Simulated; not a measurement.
# Heat capacity of Rb from its phonons

Rb in the cubic space group Im3̄m, a = 5.374 Å. The phonons behind the curve were computed with LDA by density-functional perturbation theory on 4 × 4 × 4 wavevectors (a plane-wave cutoff of 420 eV and 16 × 16 × 16 k-points), at the computed lattice constants.

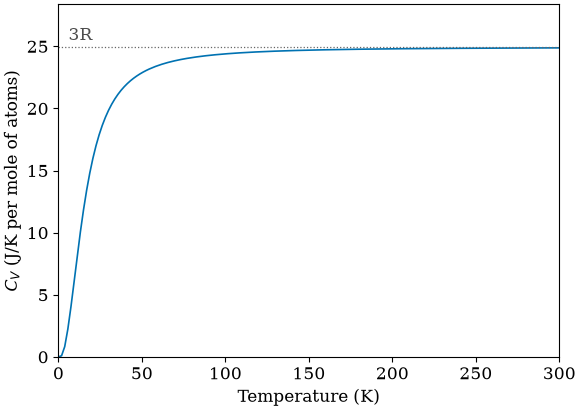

At 300 K the heat capacity is 24.9 J/K per mole of atoms, 100 % of the classical 3R = 24.9. It passes half of the classical value at 16 K. The highest phonon frequency is 54 cm⁻¹, which corresponds to 77 K: far below that temperature the stiffest modes are hardly excited. The calculation is harmonic and at constant volume, so a measured heat capacity at constant pressure lies somewhat higher at high temperature.

Measured cost: 3.8 min on 4 threads of Arm Neoverse V1, shared host (DFPT phonons, LDA, Rb, 1 atom, k-mesh 16×16×16, cutoff 420 eV, q-mesh 4×4×4).
